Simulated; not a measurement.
# CaMg3: a listed cell, distorted in several ways, part 2 of 2

Aim: see how energy, forces, stress and gap of CaMg3 answer to moves of single atoms, random distortions, further strains and shifts, distortions that keep the symmetry. Nothing is relaxed unless a step says so.

DFT PBE, scalar-relativistic, plane waves, PAW. Earlier steps stand in the parts before.

**5. A distortion that keeps the symmetry**

Against the listed cell: strain xx, yy, zz, yz, xz, xy = -2.0, -2.0, +7.0, +0.0, +0.0, +0.0 %; atoms moved by 0.06 Å root mean square, at most 0.08 Å.

input.yaml

```yaml
crystal:
  lattice:
    - [3.3393246111, 0.0, 0.0]
    - [-1.6696623056, 2.8919399447, 0.0]
    - [0.0, 0.0, 11.6373171395]
  atoms:
    - { symbol: Ca, position: [0.0, 0.0, 0.5] }
    - { symbol: Mg, position: [0.0, 0.0, 0.0] }
    - { symbol: Mg, position: [0.66666667, 0.33333333, 0.756749512] }
    - { symbol: Mg, position: [0.66666667, 0.33333333, 0.243250488] }
basis:
  ecutwfc: 420
kpoints:
  mp_grid: { grid: [15, 15, 4] }
hamiltonian:
  xc: pbe
scf:
  occupations: { method: gaussian, width: 0.1 }
output:
  forces: true
  stress: true
  eigenvalues: true
  populations: true
```

The log of the run (excerpt; [...] marks lines left out):

```text
Warning: RAYON_NUM_THREADS=1 ignored (pool sized by the plan → 1); use --threads N
[...]
Pseudopotentials: kind: paw
Pseudopotential: Ca, paw, valence charge 10, recommended cutoff 420 eV (normal), Ca.paw
Pseudopotential: Mg, paw, valence charge 10, recommended cutoff 420 eV (normal), Mg.paw
Functional definition: PBE
[...]
Crystal: 4 atoms, lattice volume = 112.383 Å³
Basis set: ecut = 420 eV, 2235 PW (Γ), exchange–correlation on 48×48×160 points (8 copies of the dense FFT grid, shifted against one another)
Bands: 24, of which v1, the nominal top of the filled ones, is band 20 counted from 1 (19 counted from 0)
Symmetry: 12 space group operations
Space group: P-6m2 (ITA 187), of the structure as read, at distance tolerance 4.8e-5 Å
k-points: 81 of 900 (time reversal used)
[...]
SCF converged after 8 iterations
Free energy (F): -7587.823495 eV
[...]
E sigma→0 (E₀):  -7587.817347 eV
Entropy (-TS):   -0.012295 eV (-3.074 meV/atom)
Fermi energy:    5.193090 eV
[...]
--- Forces (eV/Å), atoms counted from 1 ---
  atom   1  Ca     0.00000000     0.00000000    -0.00000000
  atom   2  Mg    -0.00000000     0.00000000    -0.00000000
  atom   3  Mg    -0.00000000     0.00000000     0.13796009
  atom   4  Mg    -0.00000000     0.00000000    -0.13796009
[...]
--- Stress (GPa, compression-positive) ---
        1.047881       0.000000       0.000000
        0.000000       1.047881      -0.000000
        0.000000      -0.000000      -3.712082
  P = ⅓ Tr σ = -0.5388 GPa (-5.388 kbar)
--- Band table (eV; the first three rows and the last of 81) ---
[... band rows left out ...]
[...]
--- Löwdin populations: 4 sites ---
  site symbol       q [e]
     0     Ca      9.3693
     1     Mg      9.5094
     2     Mg      9.5147
     3     Mg      9.5147
  spilling = 0.052297 (of n_electrons = 40.000000)
```

Wall time 7.2 s (1 thread of an x86-64 CPU, shared host); peak memory 0.46 GiB.

Per atom:

```
atom  Löwdin electrons
 Ca1              9.37
 Mg2              9.51
 Mg3              9.51
 Mg4              9.51
```

The Löwdin counts miss 2.09 of the 40 electrons, which the atomic orbitals do not span, so they are no charges.

**6. A single atom displaced**

Against the listed cell: atom 4 (Mg) moved by 0.09 Å.

input.yaml

```yaml
crystal:
  lattice:
    - [3.4090742707, 0.0, 0.0]
    - [-1.7045371354, 2.9523449218, 0.0]
    - [0.0, 0.0, 10.880675]
  atoms:
    - { symbol: Ca, position: [0.0, 0.0, 0.5] }
    - { symbol: Mg, position: [0.0, 0.0, 0.0] }
    - { symbol: Mg, position: [0.66666667, 0.33333333, 0.764548] }
    - { symbol: Mg, position: [0.66666667, 0.33333333, 0.2437235457] }
basis:
  ecutwfc: 420
kpoints:
  mp_grid: { grid: [12, 12, 4] }
hamiltonian:
  xc: pbe
scf:
  occupations: { method: gaussian, width: 0.1 }
output:
  forces: true
  stress: true
  eigenvalues: true
```

The log of the run (excerpt; [...] marks lines left out):

```text
Warning: RAYON_NUM_THREADS=1 ignored (pool sized by the plan → 1); use --threads N
[...]
Pseudopotentials: kind: paw
Pseudopotential: Ca, paw, valence charge 10, recommended cutoff 420 eV (normal), Ca.paw
Pseudopotential: Mg, paw, valence charge 10, recommended cutoff 420 eV (normal), Mg.paw
Functional definition: PBE
[...]
Crystal: 4 atoms, lattice volume = 109.511 Å³
Basis set: ecut = 420 eV, 2137 PW (Γ), exchange–correlation on 48×48×150 points (8 copies of the dense FFT grid, shifted against one another)
Bands: 24, of which v1, the nominal top of the filled ones, is band 20 counted from 1 (19 counted from 0)
Symmetry: 6 space group operations
Space group: P3m1 (ITA 156), of the structure as read, at distance tolerance 4.8e-5 Å
k-points: 69 of 576 (time reversal used)
[...]
SCF iter   1: F=—  HF=-7587.995495 eV  |F-HF|=—  |Δ(HF+E_count)|=         —  Δρ=5.52e-3  dr2=7.57e-1  ethr=1.77e-3  ⟨swp⟩=6.8  Hψ=8154  notcnv=0
[...]
SCF iter   7: F=-7587.951235 eV  HF=-7587.951235 eV  |F-HF|=5.23e-8  |Δ(HF+E_count)|=   2.15e-8  Δρ=3.29e-6  dr2=6.42e-8  ethr=2.50e-10  ⟨swp⟩=5.9  Hψ=6787  notcnv=0
[...]
SCF converged after 7 iterations
Free energy (F): -7587.951235 eV
[...]
E sigma→0 (E₀):  -7587.942160 eV
Entropy (-TS):   -0.018149 eV (-4.537 meV/atom)
Fermi energy:    5.363952 eV
[...]
--- Forces (eV/Å), atoms counted from 1 ---
  atom   1  Ca    -0.00000000    -0.00000000     0.11740182
  atom   2  Mg     0.00000000    -0.00000000     0.09338578
  atom   3  Mg     0.00000000    -0.00000000     0.03855756
  atom   4  Mg    -0.00000000    -0.00000000    -0.24934260
[...]
--- Stress (GPa, compression-positive) ---
        0.845800      -0.000000       0.000000
       -0.000000       0.845800       0.000000
        0.000000       0.000000      -0.819388
  P = ⅓ Tr σ = 0.2907 GPa (2.907 kbar)
--- Band table (eV; the first three rows and the last of 69) ---
[... band rows left out ...]
[...]
```

Run time: 4.5 s. Hardware: 1 thread of an x86-64 CPU, shared host; peak memory 0.48 GiB.

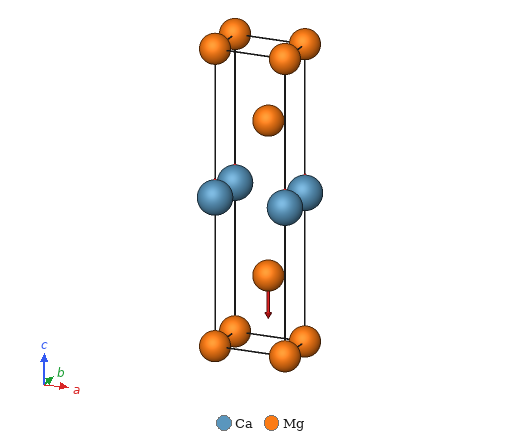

The distorted cell with the forces as red arrows; the longest stands for 0.25 eV/Å.

**7. A change within the space group**

The change: strain xx, yy, zz, yz, xz, xy = +7.7, +7.7, -1.3, +0.0, +0.0, +0.0 %; atoms moved by 0.25 Å root mean square, at most 0.35 Å.

input.yaml

```yaml
crystal:
  lattice:
    - [3.671777534, 0.0, 0.0]
    - [-1.8358887671, 3.1798526215, 0.0]
    - [0.0, 0.0, 10.7398790655]
  atoms:
    - { symbol: Ca, position: [0.0, 0.0, 0.5] }
    - { symbol: Mg, position: [0.0, 0.0, 0.0] }
    - { symbol: Mg, position: [0.66666667, 0.33333333, 0.7970417001] }
    - { symbol: Mg, position: [0.66666667, 0.33333333, 0.2029582999] }
basis:
  ecutwfc: 420
kpoints:
  mp_grid: { grid: [15, 15, 4] }
hamiltonian:
  xc: pbe
scf:
  occupations: { method: gaussian, width: 0.1 }
output:
  forces: true
  stress: true
  eigenvalues: true
```

The log of the run (excerpt; [...] marks lines left out):

```text
Warning: RAYON_NUM_THREADS=1 ignored (pool sized by the plan → 1); use --threads N
[...]
Pseudopotentials: kind: paw
Pseudopotential: Ca, paw, valence charge 10, recommended cutoff 420 eV (normal), Ca.paw
Pseudopotential: Mg, paw, valence charge 10, recommended cutoff 420 eV (normal), Mg.paw
Functional definition: PBE
[...]
Crystal: 4 atoms, lattice volume = 125.396 Å³
Basis set: ecut = 420 eV, 2447 PW (Γ), exchange–correlation on 50×50×144 points (8 copies of the dense FFT grid, shifted against one another)
Bands: 24, of which v1, the nominal top of the filled ones, is band 20 counted from 1 (19 counted from 0)
Symmetry: 12 space group operations
Space group: P-6m2 (ITA 187), of the structure as read, at distance tolerance 5.0e-5 Å
k-points: 81 of 900 (time reversal used)
[...]
SCF iter   1: F=—  HF=-7587.643987 eV  |F-HF|=—  |Δ(HF+E_count)|=         —  Δρ=2.99e-3  dr2=2.33e-1  ethr=1.77e-3  ⟨swp⟩=7.2  Hψ=10244  notcnv=0
[...]
SCF iter   7: F=-7587.631202 eV  HF=-7587.631202 eV  |F-HF|=1.12e-9  |Δ(HF+E_count)|=   2.24e-8  Δρ=3.22e-6  dr2=1.41e-8  ethr=2.50e-10  ⟨swp⟩=6.8  Hψ=9163  notcnv=0
[...]
SCF converged after 7 iterations
Free energy (F): -7587.631202 eV
[...]
E sigma→0 (E₀):  -7587.622994 eV
Entropy (-TS):   -0.016415 eV (-4.104 meV/atom)
Fermi energy:    4.394866 eV
[...]
--- Forces (eV/Å), atoms counted from 1 ---
  atom   1  Ca    -0.00000000     0.00000000     0.00000000
  atom   2  Mg     0.00000000     0.00000000     0.00000000
  atom   3  Mg     0.00000000    -0.00000000    -0.64862248
  atom   4  Mg     0.00000000    -0.00000000     0.64862248
[...]
--- Stress (GPa, compression-positive) ---
       -1.527753      -0.000000       0.000000
       -0.000000      -1.527753       0.000000
        0.000000       0.000000      -1.318080
  P = ⅓ Tr σ = -1.4579 GPa (-14.579 kbar)
--- Band table (eV; the first three rows and the last of 81) ---
[... band rows left out ...]
[...]
```

Wall time 6.1 s (1 thread of an x86-64 CPU, shared host); peak memory 0.47 GiB.

**8. A random distortion, cell strained**

The change: strain xx, yy, zz, yz, xz, xy = +5.1, +1.7, +4.3, -0.3, -1.0, -0.2 %; atoms moved by 0.10 Å root mean square, at most 0.12 Å.

input.yaml

```yaml
crystal:
  lattice:
    - [3.5838234178, -0.0066817856, -0.0343975594]
    - [-1.797698305, 3.0056985376, 0.0084893622]
    - [-0.1097860108, -0.0320979912, 11.3445181752]
  atoms:
    - { symbol: Ca, position: [-0.0033160637, -0.0314834487, 0.5007857968] }
    - { symbol: Mg, position: [-0.0139853394, 0.0017206662, -0.0099083926] }
    - { symbol: Mg, position: [0.6640326169, 0.3311452388, 0.7668502469] }
    - { symbol: Mg, position: [0.6865991929, 0.3652842038, 0.2422723489] }
basis:
  ecutwfc: 420
kpoints:
  mp_grid: { grid: [12, 12, 4] }
hamiltonian:
  xc: pbe
scf:
  occupations: { method: gaussian, width: 0.1 }
output:
  forces: true
  stress: true
  eigenvalues: true
```

The log of the run (excerpt; [...] marks lines left out):

```text
Warning: RAYON_NUM_THREADS=1 ignored (pool sized by the plan → 1); use --threads N
[...]
Pseudopotentials: kind: paw
Pseudopotential: Ca, paw, valence charge 10, recommended cutoff 420 eV (normal), Ca.paw
Pseudopotential: Mg, paw, valence charge 10, recommended cutoff 420 eV (normal), Mg.paw
Functional definition: PBE
[...]
Crystal: 4 atoms, lattice volume = 122.053 Å³
Basis set: ecut = 420 eV, 2363 PW (Γ), exchange–correlation on 48×48×160 points (8 copies of the dense FFT grid, shifted against one another)
Bands: 24, of which v1, the nominal top of the filled ones, is band 20 counted from 1 (19 counted from 0)
Symmetry: 1 space group operations
Space group: P1 (ITA 1), of the structure as read, at distance tolerance 5.0e-5 Å
k-points: 292 of 576 (time reversal used)
[...]
SCF iter   1: F=—  HF=-7587.859140 eV  |F-HF|=—  |Δ(HF+E_count)|=         —  Δρ=4.30e-3  dr2=5.39e-1  ethr=1.77e-3  ⟨swp⟩=6.9  Hψ=35093  notcnv=0
[...]
SCF iter   7: F=-7587.829886 eV  HF=-7587.829886 eV  |F-HF|=7.36e-8  |Δ(HF+E_count)|=   4.31e-8  Δρ=3.85e-6  dr2=8.72e-8  ethr=2.50e-10  ⟨swp⟩=6.6  Hψ=32329  notcnv=0
[...]
SCF converged after 7 iterations
Free energy (F): -7587.829886 eV
[...]
E sigma→0 (E₀):  -7587.822046 eV
Entropy (-TS):   -0.015680 eV (-3.920 meV/atom)
Fermi energy:    4.576268 eV
[...]
--- Forces (eV/Å), atoms counted from 1 ---
  atom   1  Ca    -0.02339051     0.12478206     0.08288114
  atom   2  Mg     0.03528422     0.02410781     0.22945355
  atom   3  Mg    -0.00809614    -0.04416521    -0.11072106
  atom   4  Mg    -0.00379808    -0.10472970    -0.20165155
[...]
--- Stress (GPa, compression-positive) ---
       -1.865262       0.070029       0.150626
        0.070029      -0.864860       0.146438
        0.150626       0.146438      -3.321858
  P = ⅓ Tr σ = -2.0173 GPa (-20.173 kbar)
--- Band table (eV; the first three rows and the last of 292) ---
[... band rows left out ...]
[...]
```

It took 21 s on 1 thread of an x86-64 CPU, shared host; peak memory 0.85 GiB.

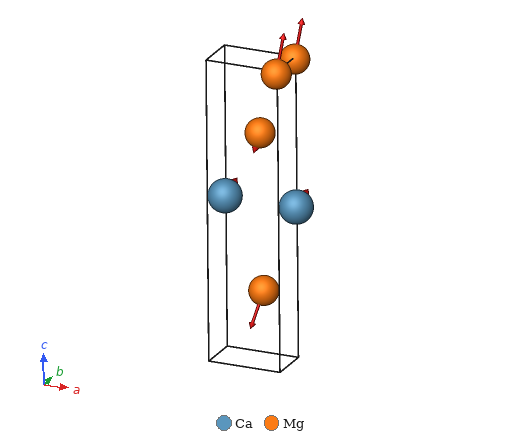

The distorted cell with the forces as red arrows; the longest stands for 0.23 eV/Å.

**9. Results**

This closing draws on all 2 parts.

| step | case | energy (meV/atom) | pressure (GPa) | largest force (eV/Å) | gap on the mesh (eV) |
| --- | --- | --- | --- | --- | --- |
| 2 | random moves and strain, cell strained | +0.0 | -1.6 | 0.58 | 0.00 |
| 3 | one atom moved | -66.4 | 0.4 | 0.34 | 0.00 |
| 4 | a change within a subgroup | -66.0 | 1.0 | 0.33 | 0.00 |
| 5 | a distortion that keeps the symmetry | -46.2* | -0.5 | 0.14 | 0.00 |
| 6 | a single atom displaced | -77.4 | 0.3 | 0.25 | 0.00 |
| 7 | a change within the space group | +2.4* | -1.5 | 0.65 | 0.00 |
| 8 | a random distortion, cell strained | -47.4 | -2.0 | 0.23 | 0.00 |

Energies are counted from step 2, with the smearing taken to zero; a star marks another k mesh, which can shift energies by itself, so starred rows don't rank against the others. A gap of 0.00 means none on the mesh at this level.

What this shows: Among the distorted cells of the listed formula and level the largest force, 0.65 eV/Å, comes in step 7, shared by 2 atoms. The distorted cells of the listed formula and level show no gap on the mesh.
